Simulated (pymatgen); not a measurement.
# Na₂FeO₄: powder lines of still and of vibrating atoms

Na₂FeO₄ (space group Pnnm, No. 58), with a = 7.572 Å, b = 7.645 Å and c = 7.158 Å (computed by DFT). The lines were computed for Cu Kα radiation (1.5418 Å) by kinematic theory, once with the atoms at rest and then with B factors that average 0.30 Å², 0.59 Å² and 1.19 Å². Each pattern is scaled to its strongest line; the right panel compares each line with its height for atoms at rest, relative to the line at the lowest angle.

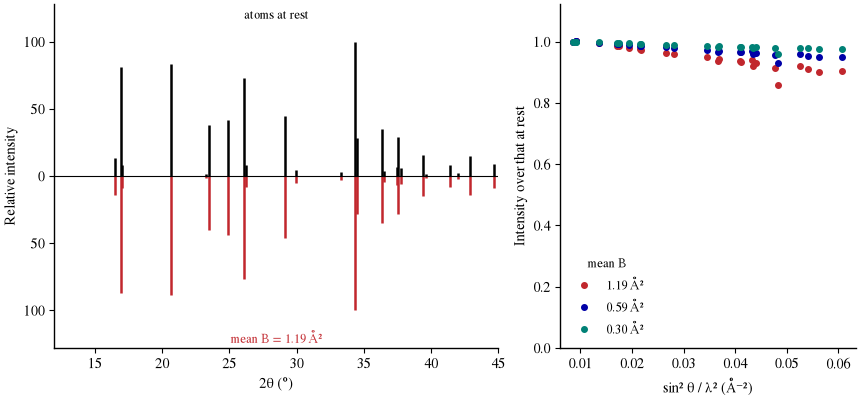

Thermal motion leaves every line where it is and weakens it by exp(−2B sin² θ/λ²), the more the higher the angle. (231) at 44.70°, the line at the highest angle that all runs share, keeps 90 % of its intensity when B averages 1.19 Å², measured against (110) at 16.48°. The formula with that mean B gives 88 %. The structure is taken as given: this run doesn't tell whether it is the form that the compound takes at room conditions.

Measured cost of the runs behind these results (pymatgen, X-ray powder pattern, Na2FeO4): 4 runs, 2.7 to 2.8 s each, on 1 thread of Arm Neoverse N1, shared host.
